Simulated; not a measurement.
# Li₃Pb: simulated valence spectra at two photon energies

Li₃Pb (space group Fm3̄m, No. 225), a = 6.687 Å. An LDA calculation by the program (a plane-wave cutoff of 420 eV and 10 × 10 × 10 k-points); the density of states was taken on 12 × 12 × 12 k-points. Each shell's density of states is weighted with its atomic cross section and broadened (Gaussian of 0.6 eV, Lorentzian of 0.2 eV growing by 0.05 eV per eV of depth).

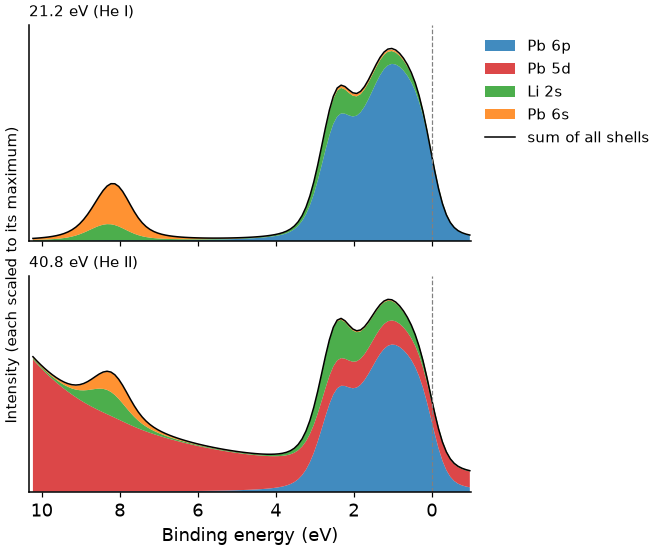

At 21.2 eV the plotted intensity is mainly Pb 6p (77 %) with Li 2s (13 %) and Pb 6s (10 %). At 40.8 eV the plotted intensity is a mix of Pb 5d (50 %), Pb 6p (36 %) and Li 2s (11 %). The share of Pb 5d grows the most on going to the higher photon energy. Between 21.2 and 40.8 eV the cross section per electron falls by a factor of 6.2 for Pb 6p and of 3.4 for Li 2s. Another strong line lies outside the plot: Pb 5d at 16.1 eV (with 40.8 eV photons). Measured levels of such inner shells lie deeper. Spin–orbit coupling, left out here, splits the Pb 5d line. With the lifetime broadening chosen here, its tail reaches into the plot and counts in the shares.

Kohn–Sham levels stand in for ionisation energies here, which is an approximation. Spin–orbit coupling is left out. It splits the 6p states of Pb by over 1 eV, so the real states there look different. The Pb 5d level splits in two as well.

Measured cost: 3.7 s on 4 threads of Intel Xeon Platinum 8488C (Sapphire Rapids), shared host (SCF, states at listed k-points, bands and DOS, LDA, Li3Pb, 4 atoms, k-mesh 10×10×10, cutoff 420 eV, dense mesh 12×12×12).
